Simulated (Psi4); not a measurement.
# CH3N (methanimine): BLYP/cc-pVTZ

What is the vertical ionisation energy of CH3N (methanimine) at BLYP/cc-pVTZ? 

The calculation is run with Psi4 1.11.

1 further run of the same task is left out (set aside as unsound or not needed).

**The experiment to reproduce.**

NIST CCCBDB quotes, for the gas: dipole moment 2 D.

The results are compared with them further down.

### Step 1. The molecule

CH3N: 5 atoms, total charge 0, spin state singlet. As SMILES, `C=N`. The coordinates come from a PBE0-D4/def2-TZVP relaxation.

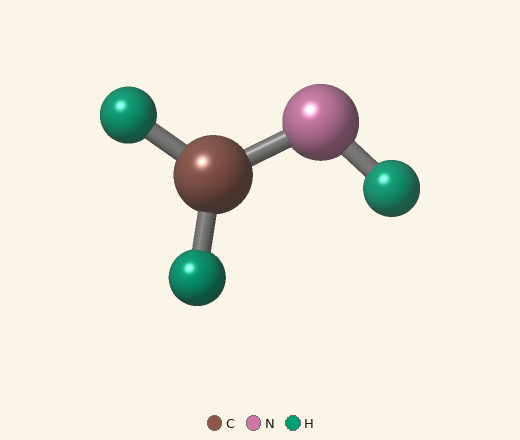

The structure, seen from a chosen angle (carbon brown, nitrogen pink, hydrogen teal).

### Step 2. Energy and forces at BLYP/cc-pVTZ

File ch3n.json:

```json
{
  "schema_name": "qcschema_input",
  "schema_version": 1,
  "molecule": {
    "schema_name": "qcschema_molecule",
    "schema_version": 2,
    "symbols": ["C", "N", "H", "H", "H"],
    "geometry": [-0.07029781, -0.73037915, 0.07180959, 1.17767732, 1.2364478, -0.42688913, -2.06017942, -0.75702429, 0.64760914, 0.8645497, -2.56416938, -0.06840809, 0.08825021, 2.81531398, -0.22412152],
    "molecular_charge": 0,
    "molecular_multiplicity": 1,
    "fix_symmetry": "c1"
  },
  "driver": "gradient",
  "model": {
    "method": "blyp",
    "basis": "cc-pVTZ"
  },
  "keywords": {
    "reference": "rks",
    "puream": true,
    "e_convergence": 1e-09,
    "d_convergence": 1e-08,
    "scf_type": "pk",
    "dft_radial_points": 99,
    "dft_spherical_points": 590,
    "scf_properties": ["QUADRUPOLE", "WIBERG_LOWDIN_INDICES", "LOWDIN_CHARGES"]
  }
}
```

Started as:

```bash
$ psi4 --qcschema ch3n.json -n 1 --memory 1600MB
```

stdout, cut to the lines that bear on the results:

```text
[...]
  Running in c1 symmetry.
[...]
  Nuclear repulsion =   33.051917221447297
[...]
  Multiplicity = 1
[...]
  Nalpha       = 8
  Nbeta        = 8
[...]
    Number of basis functions: 102
[...]
   @RKS iter   1:   -94.32495328821433   -1.40262e-01   8.02556e-03 DIIS/ADIIS
[...]
   @RKS iter  10:   -94.63243961995042   -2.12879e-11   8.56813e-09 DIIS
[...]
    Orbital Energies [Eh]
    ---------------------
    Doubly Occupied:
       1A    -14.002418     2A     -9.953183     3A     -0.822389
       4A     -0.556551     5A     -0.449219     6A     -0.378582
       7A     -0.297725     8A     -0.223245
[...]
  @RKS Final Energy:   -94.63243961995042
   => Energetics <=
    Nuclear Repulsion Energy =             33.0519172214472974
    One-Electron Energy =                -192.3706142734153843
    Two-Electron Energy =                  78.0689023291825208
    DFT Exchange-Correlation Energy =     -13.3826448971648500
    Empirical Dispersion Energy =           0.0000000000000000
    VV10 Nonlocal Energy =                  0.0000000000000000
    Total Energy =                        -94.6324396199504179
[...]
 Multipole Moments:
 ------------------------------------------------------------------------------------
     Multipole            Electronic (a.u.)      Nuclear  (a.u.)        Total (a.u.)
 ------------------------------------------------------------------------------------
 L = 1.  Multiply by 2.5417464519 to convert [e a0] to [Debye]
 Dipole X            :          0.6147689           -1.2954626           -0.6806938
 Dipole Y            :          0.5309058           -0.6646495           -0.1337438
 Dipole Z            :         -0.2147679            0.4205186            0.2057508
 Magnitude           :                                                    0.7235778
 L = 2.  Multiply by 1.3450342976 to convert [e a0^2] to [Debye ang]
 Quadrupole XX       :        -22.2643923           12.0247355          -10.2396567
 Quadrupole XY       :         -9.4137663            8.5651860           -0.8485803
[...]
  -Total Gradient:
     Atom            X                  Y                   Z
    ------   -----------------  -----------------  -----------------
       1        0.007453950822     0.011240843047    -0.002944608031
       2       -0.013654686838    -0.009618883977     0.004618524915
       3        0.003548635641     0.001311864803    -0.001115021523
       4       -0.000954022242     0.003432255108     0.000032888544
       5        0.003605841136    -0.006364768388    -0.000591795064
[...]
```

The result, in JSON:

```text
{
 "driver": "gradient",
 "model": {
  "method": "blyp",
  "basis": "cc-pVTZ"
 },
 "success": true,
 "return_result": [0.007453950822384592, 0.011240843046773114, -0.0029446080307935357, -0.013654686837761276, -0.009618883977043857, 0.0046185249154412356, 0.0035486356414103637, 0.0013118648028528478, -0.001115021523434831, -0.0009540222424653244, 0.0034322551076428065, 3.2888544247173385e-05, 0.0036058411362054066, -0.00636476838840877, -0.0005917950643238162],
 "properties": {
  "calcinfo_nbasis": 102,
  "calcinfo_nmo": 102,
  "calcinfo_nalpha": 8,
  "calcinfo_nbeta": 8,
  "calcinfo_natom": 5,
  "nuclear_repulsion_energy": 33.0519172214473,
  "return_energy": -94.63243961995042,
  "return_gradient": [0.007453950822384592, 0.011240843046773114, -0.0029446080307935357, -0.013654686837761276, -0.009618883977043857, 0.0046185249154412356, 0.0035486356414103637, 0.0013118648028528478, -0.001115021523434831, -0.0009540222424653244, 0.0034322551076428065, 3.2888544247173385e-05, 0.0036058411362054066, -0.00636476838840877, -0.0005917950643238162],
  "scf_one_electron_energy": -192.37061427341538,
  "scf_two_electron_energy": 78.06890232918252,
  "scf_xc_energy": -13.38264489716485,
  "scf_dipole_moment": [-0.6806937594526562, -0.13374377230274337, 0.20575075366579754],
  "scf_total_energy": -94.63243961995042,
  "scf_total_gradient": [0.007453950822384592, 0.011240843046773114, -0.0029446080307935357, -0.013654686837761276, -0.009618883977043857, 0.0046185249154412356, 0.0035486356414103637, 0.0013118648028528478, -0.001115021523434831, -0.0009540222424653244, 0.0034322551076428065, 3.2888544247173385e-05, 0.0036058411362054066, -0.00636476838840877, -0.0005917950643238162],
  "scf_iterations": 10
 }
}
```

Run time: 23 s. Hardware: 1 thread of Intel Xeon Platinum 8375C at 2.90GHz (Ice Lake), shared host; peak memory 0.71 GiB.

### Step 3. The doublet cation: a single-point energy at UBLYP/cc-pVTZ

File calc.in:

```
memory 1.6 GB

molecule {
  1 2
  C
  N 1 R2
  H 1 R3 2 A3
  H 1 R4 3 A4 2 D4
  H 2 R5 1 A5 4 D5

  R2 = 1.26057
  R3 = 1.096289
  A3 = 124.89042
  R4 = 1.091746
  A4 = 116.2758
  D4 = 179.9989
  R5 = 1.020748
  A5 = 110.97286
  D5 = 179.99943
  symmetry c1
  no_reorient
  no_com
}

set basis cc-pVTZ
set reference uks
set puream true
set e_convergence 1e-09
set d_convergence 1e-08
set scf_type pk
set dft_radial_points 99
set dft_spherical_points 590
set maxiter 200

result, w = energy("blyp", return_wfn=True)
```

Started as:

```bash
$ psi4 -n 1 calc.in calc.out
```

calc.out, cut to the lines that bear on the results:

```text
[...]
  Running in c1 symmetry.
[...]
  Nuclear repulsion =   33.051912446804280
[...]
  Multiplicity = 2
[...]
  Nalpha       = 8
  Nbeta        = 7
[...]
    Number of basis functions: 102
[...]
   @UKS iter   1:   -94.14373512447564    4.09561e-02   4.87523e-03 DIIS/ADIIS
[...]
   @UKS iter  12:   -94.25156675824121   -5.42855e-12   4.16206e-09 DIIS
[...]
   @S^2 Observed:                7.560147689E-01
[...]
    Orbital Energies [Eh]
    ---------------------
    Alpha Occupied:
       1A    -14.407807     2A    -10.289147     3A     -1.181298
       4A     -0.888248     5A     -0.792822     6A     -0.720314
       7A     -0.635974     8A     -0.611631
    Alpha Virtual:
       9A     -0.373217    10A     -0.224023    11A     -0.176203
      12A     -0.138873    13A     -0.065687    14A      0.003397
      15A      0.018043    16A      0.037078    17A      0.060653
      18A      0.127544    19A      0.177759    20A      0.194852
      21A      0.196463    22A      0.203487    23A      0.218483
      24A      0.275010    25A      0.388718    26A      0.431877
[...]
  @UKS Final Energy:   -94.25156675824121
   => Energetics <=
    Nuclear Repulsion Energy =             33.0519124468042804
    One-Electron Energy =                -186.8883797885399645
    Two-Electron Energy =                  72.6286618633498904
    DFT Exchange-Correlation Energy =     -13.0437612798554294
    Empirical Dispersion Energy =           0.0000000000000000
    VV10 Nonlocal Energy =                  0.0000000000000000
    Total Energy =                        -94.2515667582412107
[...]
 Multipole Moments:
 ------------------------------------------------------------------------------------
     Multipole            Electronic (a.u.)      Nuclear  (a.u.)        Total (a.u.)
 ------------------------------------------------------------------------------------
 L = 1.  Multiply by 2.5417464519 to convert [e a0] to [Debye]
 Dipole X            :          0.0000048            0.0000079            0.0000127
 Dipole Y            :         -0.2674915            0.7525340            0.4850425
 Dipole Z            :          0.8148596           -1.3154888           -0.5006292
 Magnitude           :                                                    0.6970623
[...]
```

Wall time 28 s (1 thread of Intel Xeon Platinum 8375C at 2.90GHz (Ice Lake), shared host); peak memory 0.71 GiB.

### Step 4. Results

At BLYP/cc-pVTZ:

| quantity | value |
| --- | --- |
| singlet CH3N: total energy | -94.63244 Eh |
| singlet CH3N: dipole moment | 1.84 D |
| singlet CH3N: HOMO energy | -6.07 eV |
| singlet CH3N: LUMO energy | -1.41 eV |
| singlet CH3N: HOMO–LUMO gap | 4.66 eV |
| singlet CH3N: largest force on an atom | 0.891 eV/Å |
| doublet cation: total energy | -94.25157 Eh |
| doublet cation: HOMO energy (highest over α and β) | -16.64 eV |
| doublet cation: LUMO energy (lowest over α and β) | -14.62 eV |
| doublet cation: ⟨S²⟩ | 0.756 |
| vertical ionisation energy (to the doublet cation) | 10.364 eV |

The vertical ionisation energy comes to 10.36 eV (239 kcal/mol). The largest force (singlet CH3N) is 0.89 eV/Å: the shape isn't a stationary point for this species at this level. −ε(HOMO) before ionisation, 6.07 eV, is 4.29 eV below this ionisation energy. At BLYP/cc-pVTZ: The measured dipole moment is 2.00 D (NIST CCCBDB); the computed value is 0.16 D (8 %) too low.
